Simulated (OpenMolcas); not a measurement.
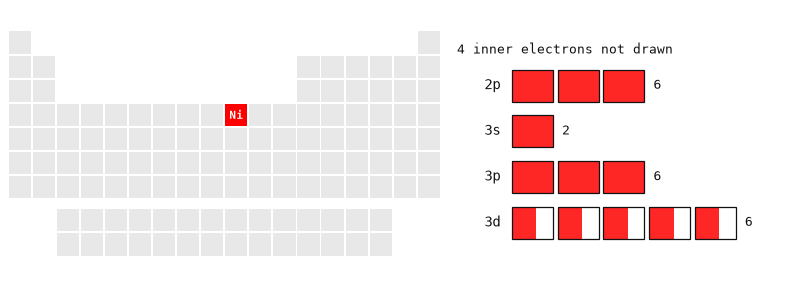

Figure 1. Left, the place of nickel in the periodic table; right, the outer shells of the leading configuration of the lowest level: a box for each of the 2l + 1 orbitals, shaded by the share of the shell that is filled, with the electron count at the right.

# Multiconfigurational calculation for Ni⁴⁺

Ni⁴⁺, among 2 point charges of −1.5 e at 1.97 Å, linear (D∞h), whose field is part of the energies. Computed at this level: state-averaged SS-CASPT2, IPEA shift 0.25, imaginary shift 0.1 hartree, closed shells 3s 3p correlated, active space 6 electrons in the shell 3d, basis ANO-RCC-VTZP, DKH2 scalar Hamiltonian, spin-orbit coupling by RASSI with atomic mean-field integrals (OpenMolcas).

## Key numbers

| quantity | value |
| --- | --- |
| outcome | converged |
| energy of the lowest spin-free term | −1518.75731 hartree |
| energy of the lowest spin-orbit level | −1518.76137 hartree |
| CASPT2 correlation energy | −0.4564 hartree |
| largest spread among components of a term | 20.6 cm⁻¹ |
| lowest reference weight | 0.950 |
| hardware | 1 thread of AMD EPYC (Zen 3), 64 GiB of memory available, shared host |
| wall time | 13 s |

## Notes

Caveats: point charges lack covalency, field too small at true ligand charges; small active space favours high spin, ground spin may be wrong.

## The input
```
&GATEWAY
Coord
1

Ni 0.0 0.0 0.0
Basis=ANO-RCC-VTZP
Group=XYZ
NoMove
AngMom=0.0 0.0 0.0
AMFI
XField
1 Angstrom 0
0.000000 0.000000 1.970000 -1.500000
&SEWARD
&RASSCF
FileOrb=start.orb
Symmetry=1
Spin=5
nActEl=6 0 0
Inactive=3 6
Ras2=5 0
CIRoot=5 5 1
SDav=5
CIMx=300
Iter=120 100
PrWF=0.3
OrbListing=Nothing
MaxOrb=0
>>> COPY $Project.JobIph JOB001
&RASSCF
FileOrb=start.orb
Symmetry=1
Spin=3
nActEl=6 0 0
Inactive=3 6
Ras2=5 0
CIRoot=45 45 1
SDav=45
CIMx=300
Iter=120 100
PrWF=0.3
OrbListing=Nothing
MaxOrb=0
>>> COPY $Project.JobIph JOB002
&RASSCF
FileOrb=start.orb
Symmetry=1
Spin=1
nActEl=6 0 0
Inactive=3 6
Ras2=5 0
CIRoot=50 50 1
SDav=50
CIMx=300
Iter=120 100
PrWF=0.3
OrbListing=Nothing
MaxOrb=0
>>> COPY $Project.JobIph JOB003
&RASSI
NrOfJobIphs=3 5 45 50
1 2 3 4 5
1 2 3 4 5 6 7 8 9 10 11 12 13 14 15 16 17 18 19 20 21 22 23 24 25 26 27
28 29 30 31 32 33 34 35 36 37 38 39 40 41 42 43 44 45
1 2 3 4 5 6 7 8 9 10 11 12 13 14 15 16 17 18 19 20 21 22 23 24 25 26 27
28 29 30 31 32 33 34 35 36 37 38 39 40 41 42 43 44 45 46 47 48 49 50
IphNames
JOB001
JOB002
JOB003
EJob
SpinOrbit
DIPRint=1.0
SOCoupling=1000.0
Subsets=2
Property=9
'ANGMOM' 1 'ANGMOM' 2 'ANGMOM' 3 'MLTPL  1' 1 'MLTPL  1' 2 'MLTPL  1' 3
'AMFI' 1 'AMFI' 2 'AMFI' 3
SOProperty=3
'ANGMOM' 1 'ANGMOM' 2 'ANGMOM' 3
>>> COPY JOB001 $Project.JobIph
&CASPT2
Multistate=5 1 2 3 4 5
NoMult
Frozen=2 3
IPEA=0.25
Imaginary=0.1
MaxIter=60
WThr=0.0 0.3 0.05
PrWF=0.5
NoMix
>>> COPY JOB002 $Project.JobIph
&CASPT2
Multistate=45 1 2 3 4 5 6 7 8 9 10 11 12 13 14 15 16 17 18 19 20 21 22
23 24 25 26 27 28 29 30 31 32 33 34 35 36 37 38 39 40 41 42 43 44 45
NoMult
Frozen=2 3
IPEA=0.25
Imaginary=0.1
MaxIter=60
WThr=0.0 0.3 0.05
PrWF=0.5
NoMix
>>> COPY JOB003 $Project.JobIph
&CASPT2
Multistate=50 1 2 3 4 5 6 7 8 9 10 11 12 13 14 15 16 17 18 19 20 21 22
23 24 25 26 27 28 29 30 31 32 33 34 35 36 37 38 39 40 41 42 43 44 45 46
47 48 49 50
NoMult
Frozen=2 3
IPEA=0.25
Imaginary=0.1
MaxIter=60
WThr=0.0 0.3 0.05
PrWF=0.5
NoMix
```

The file start.orb holds starting orbitals from an earlier step. A driver script formed the levels outside the program, from RASSI's spin-orbit matrix and the CASPT2 energies (for multi-state variants, the effective Hamiltonian), averaged over the components of each term or state. The log and the time are those of the CASPT2 step.

Command:
```bash
OMP_NUM_THREADS=1 MOLCAS_MEM=1689 MOLCAS_PROJECT=a pymolcas a.inp > a.log  # once for each step of the input, in one work folder
```

## The program's output (extracts)
```
--- CASPT2 ---
Orbital specifications:
      -----------------------

      Symmetry species                           1   2
                                                ag  au
      Frozen orbitals                            2   3
      Inactive orbitals                          1   3
      Active orbitals                            5   0
      Secondary orbitals                        22  23
      Deleted orbitals                           0   0
      Number of basis functions                 30  29
Type of calculation                        SS-CASPT2
      Fock operator                              state-specific
      IPEA shift                                 0.25
      Real shift                                 0.00
      Imaginary shift                            0.10
      The input orbitals will be transformed to quasi-canonical
Reference energy:       -1518.3008897753
      E2 (Non-variational):      -0.4563749017
      Shift correction:          -0.0000452289
      E2 (Variational):          -0.4564201306
      Total energy:           -1518.7573099058
      Residual norm:              0.0000004508
      Reference weight:           0.96104
      Contributions to the CASPT2 correlation energy
      Active & Virtual Only:         -0.1242237097
      One Inactive Excited:          -0.2335322386
      Two Inactive Excited:          -0.0986189533
Reference energy:       -1518.3008897753
      E2 (Non-variational):      -0.4563753851
      Shift correction:          -0.0000452295
      E2 (Variational):          -0.4564206146
      Total energy:           -1518.7573103899
      Residual norm:              0.0000004508
      Reference weight:           0.96104
      Contributions to the CASPT2 correlation energy
      Active & Virtual Only:         -0.1242241521
      One Inactive Excited:          -0.2335322797
      Two Inactive Excited:          -0.0986189533
::    CASPT2 Root  1     Total energy:  -1518.75730991
::    CASPT2 Root  2     Total energy:  -1518.75731039
::    CASPT2 Root  3     Total energy:  -1518.73686622
::    CASPT2 Root  4     Total energy:  -1518.73686622
::    CASPT2 Root  5     Total energy:  -1518.72670148
--- CASPT2 ---
Orbital specifications:
      -----------------------

      Symmetry species                           1   2
                                                ag  au
      Frozen orbitals                            2   3
      Inactive orbitals                          1   3
      Active orbitals                            5   0
      Secondary orbitals                        22  23
      Deleted orbitals                           0   0
      Number of basis functions                 30  29
Type of calculation                        SS-CASPT2
      Fock operator                              state-specific
      IPEA shift                                 0.25
      Real shift                                 0.00
      Imaginary shift                            0.10
      The input orbitals will be transformed to quasi-canonical
Reference energy:       -1518.1613732040
      E2 (Non-variational):      -0.4647487822
      Shift correction:          -0.0000452545
      E2 (Variational):          -0.4647940368
      Total energy:           -1518.6261672408
      Residual norm:              0.0000001656
      Reference weight:           0.96036
      Contributions to the CASPT2 correlation energy
      Active & Virtual Only:         -0.1261798469
      One Inactive Excited:          -0.2460810007
      Two Inactive Excited:          -0.0924879347
Reference energy:       -1518.1610048898
      E2 (Non-variational):      -0.4651231435
      Shift correction:          -0.0000456556
      E2 (Variational):          -0.4651687991
      Total energy:           -1518.6261736889
      Residual norm:              0.0000001728
      Reference weight:           0.96024
      Contributions to the CASPT2 correlation energy
      Active & Virtual Only:         -0.1263154778
      One Inactive Excited:          -0.2461218887
      Two Inactive Excited:          -0.0926857770
::    CASPT2 Root  1     Total energy:  -1518.62616724
::    CASPT2 Root  2     Total energy:  -1518.62617369
::    CASPT2 Root  3     Total energy:  -1518.62617369
::    CASPT2 Root  4     Total energy:  -1518.62459122
::    CASPT2 Root  5     Total energy:  -1518.62458901
::    CASPT2 Root  6     Total energy:  -1518.62644836
::    CASPT2 Root  7     Total energy:  -1518.62644925
::    CASPT2 Root  8     Total energy:  -1518.62253684
::    CASPT2 Root  9     Total energy:  -1518.62254103
::    CASPT2 Root 10     Total energy:  -1518.61406489
::    CASPT2 Root 11     Total energy:  -1518.61406489
::    CASPT2 Root 12     Total energy:  -1518.62366883
::    CASPT2 Root 13     Total energy:  -1518.62094454
::    CASPT2 Root 14     Total energy:  -1518.62094453
::    CASPT2 Root 15     Total energy:  -1518.61140671
::    CASPT2 Root 16     Total energy:  -1518.61140649
::    CASPT2 Root 17     Total energy:  -1518.61138278
::    CASPT2 Root 18     Total energy:  -1518.61136496
::    CASPT2 Root 19     Total energy:  -1518.60832118
::    CASPT2 Root 20     Total energy:  -1518.60832118
::    CASPT2 Root 21     Total energy:  -1518.60657079
::    CASPT2 Root 22     Total energy:  -1518.59418056
::    CASPT2 Root 23     Total energy:  -1518.59296601
::    CASPT2 Root 24     Total energy:  -1518.59296601
::    CASPT2 Root 25     Total energy:  -1518.59133276
::    CASPT2 Root 26     Total energy:  -1518.59132654
::    CASPT2 Root 27     Total energy:  -1518.58861524
::    CASPT2 Root 28     Total energy:  -1518.58861031
::    CASPT2 Root 29     Total energy:  -1518.58559530
::    CASPT2 Root 30     Total energy:  -1518.58564885
--- CASPT2 ---
Orbital specifications:
      -----------------------

      Symmetry species                           1   2
                                                ag  au
      Frozen orbitals                            2   3
      Inactive orbitals                          1   3
      Active orbitals                            5   0
      Secondary orbitals                        22  23
      Deleted orbitals                           0   0
      Number of basis functions                 30  29
Type of calculation                        SS-CASPT2
      Fock operator                              state-specific
      IPEA shift                                 0.25
      Real shift                                 0.00
      Imaginary shift                            0.10
      The input orbitals will be transformed to quasi-canonical
Reference energy:       -1518.0992283320
      E2 (Non-variational):      -0.4680169280
      Shift correction:          -0.0000462761
      E2 (Variational):          -0.4680632042
      Total energy:           -1518.5672915361
      Residual norm:              0.0000001231
      Reference weight:           0.96000
      Contributions to the CASPT2 correlation energy
      Active & Virtual Only:         -0.1273473942
      One Inactive Excited:          -0.2504405151
      Two Inactive Excited:          -0.0902290187
Reference energy:       -1518.0985895958
      E2 (Non-variational):      -0.4680526227
      Shift correction:          -0.0000461957
      E2 (Variational):          -0.4680988184
      Total energy:           -1518.5666884142
      Residual norm:              0.0000001253
      Reference weight:           0.96001
      Contributions to the CASPT2 correlation energy
      Active & Virtual Only:         -0.1272111918
      One Inactive Excited:          -0.2508058947
      Two Inactive Excited:          -0.0900355361
::    CASPT2 Root  1     Total energy:  -1518.56729154
::    CASPT2 Root  2     Total energy:  -1518.56668841
::    CASPT2 Root  3     Total energy:  -1518.56668841
::    CASPT2 Root  4     Total energy:  -1518.56346680
::    CASPT2 Root  5     Total energy:  -1518.56344244
::    CASPT2 Root  6     Total energy:  -1518.56181603
::    CASPT2 Root  7     Total energy:  -1518.56181642
::    CASPT2 Root  8     Total energy:  -1518.55736384
::    CASPT2 Root  9     Total energy:  -1518.55732032
::    CASPT2 Root 10     Total energy:  -1518.55797332
::    CASPT2 Root 11     Total energy:  -1518.55796804
::    CASPT2 Root 12     Total energy:  -1518.54981511
::    CASPT2 Root 13     Total energy:  -1518.54981517
::    CASPT2 Root 14     Total energy:  -1518.55150075
::    CASPT2 Root 15     Total energy:  -1518.55150377
::    CASPT2 Root 16     Total energy:  -1518.54846810
::    CASPT2 Root 17     Total energy:  -1518.54843280
::    CASPT2 Root 18     Total energy:  -1518.55095914
::    CASPT2 Root 19     Total energy:  -1518.55095914
::    CASPT2 Root 20     Total energy:  -1518.55048829
::    CASPT2 Root 21     Total energy:  -1518.53900046
::    CASPT2 Root 22     Total energy:  -1518.53900046
::    CASPT2 Root 23     Total energy:  -1518.53959959
::    CASPT2 Root 24     Total energy:  -1518.52581318
::    CASPT2 Root 25     Total energy:  -1518.52581319
::    CASPT2 Root 26     Total energy:  -1518.51395907
::    CASPT2 Root 27     Total energy:  -1518.51780234
::    CASPT2 Root 28     Total energy:  -1518.51780240
::    CASPT2 Root 29     Total energy:  -1518.49327759
::    CASPT2 Root 30     Total energy:  -1518.48685963
```

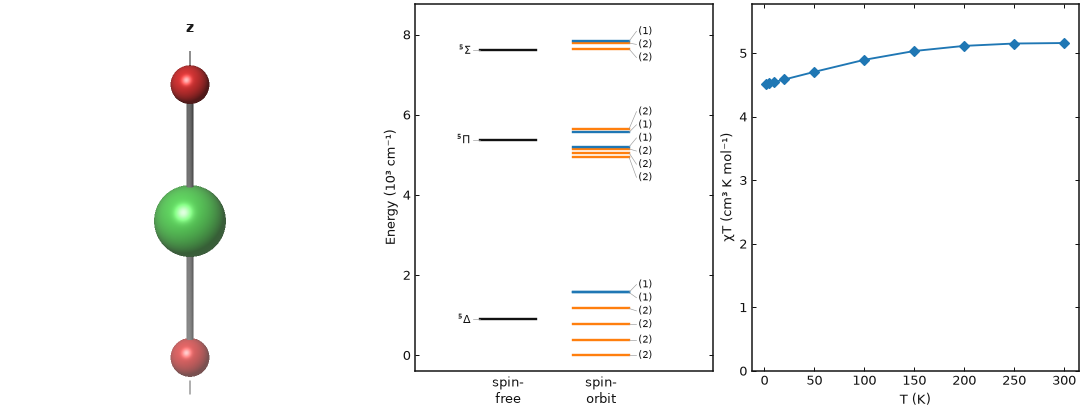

Figure 2. Ni⁴⁺ (3d⁶) among 2 point charges of −1.5 e at 1.97 Å, arranged as: linear (D∞h), with its levels and susceptibility. Labels give the representation in O, Td, D4 or D3 as the site allows (double group for half-integer spin) where it could be assigned and, in brackets, the degeneracy; spin-free states, where drawn, share the zero of the spin-orbit levels. Powder susceptibility by Van Vleck's formula. The ground level is doubly degenerate, 100 % from states of spin multiplicity 5. Its principal g values are 0.00, 0.00 and 12.00, easy-axis. The next level lies at 383 cm⁻¹. The lowest spin-free state is ⁵Δ, from the free-ion D term; of the same spin there follow at 4,490 cm⁻¹ (⁵Π) and 6,720 cm⁻¹ (⁵Σ) above it. χT is 4.51 cm³ K mol⁻¹ at 2 K and 5.16 at 300 K, an effective moment of 6.42 μB.
